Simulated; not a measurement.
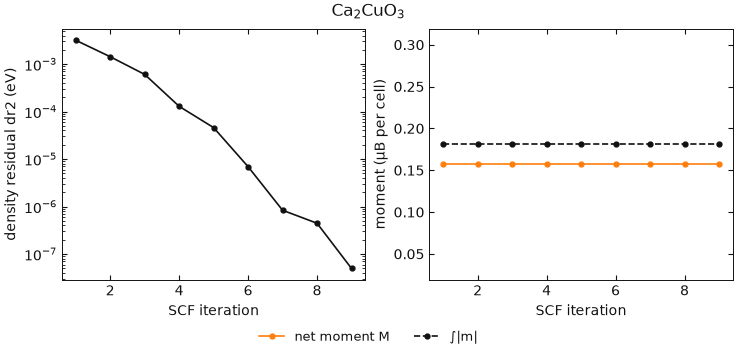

The plot shows the SCF iterations of a calculation: density residual dr2, magnetic moments. The run starts from the density of an earlier run. dr2 is the charge part; the magnetisation has a residual of its own.

Program: an electronic-structure code.

```
crystal:
  lattice:
    - [-1.6241703965, 1.8935954645, 6.0452918571]
    - [1.6241703965, -1.8935954645, 6.0452918571]
    - [1.6241703965, 1.8935954645, -6.0452918571]
  atoms:
    - { symbol: Ca, position: [0.8508756533, 0.3508756533, 0.5] }
    - { symbol: Ca, position: [0.1491243467, 0.6491243467, 0.5] }
    - { symbol: Cu, position: [0.5, 0.0, 0.5], spin: 0.11 }
    - { symbol: O, position: [0.6600479038, 0.1600479038, 0.5] }
    - { symbol: O, position: [0.3399520962, 0.8553445698, 0.5153924736] }
    - { symbol: O, position: [0.0, 0.0, 0.0] }
basis:
  ecutwfc: 500
  ecutrho_ratio: 4
kpoints:
  mp_grid: { grid: [12, 12, 12] }
hamiltonian:
  xc: r2scan
scf:
  occupations: { method: gaussian, width: 0.05 }
output:
  forces: true
  stress: true
  eigenvalues: true
  populations: true
  write_density: true
  write_potential: true
  elf: true
  volumetric_format: npy
magnetization:
  spin_polarized: true
checkpoint:
  read: start.run
  write: ck
  compress: false
  write_wavefunctions: false
  write_every: 100000
```

Launched with:
```bash
dft run input.yaml --threads 4 --pin off --max-ram 7168MiB --backend cpu --events-out ev --progress --plain --runs-dir out
```

### How did this run end?

It did not finish: the time limit cut it off after 9 iterations. The residual is still falling at the last step (down to 5 × 10⁻⁸). From the first spectrum the program read the system as a metal and chose the Kerker preconditioner.

### Read the residual at the first and at the last step drawn.

It starts near 3 × 10⁻³ and ends near 5 × 10⁻⁸ eV.

### How do the moments develop?

The net moment stays at 0.16 μB per cell, though in an unconverged run this needn't be final.

Cost: the r2SCAN single point behind this (6 atoms in its input) was stopped at its time limit after 2.4 min of wall time on 4 threads of Arm Neoverse V2, with a peak memory of 2.2 GiB. The host was shared with other jobs. The program was a development build.
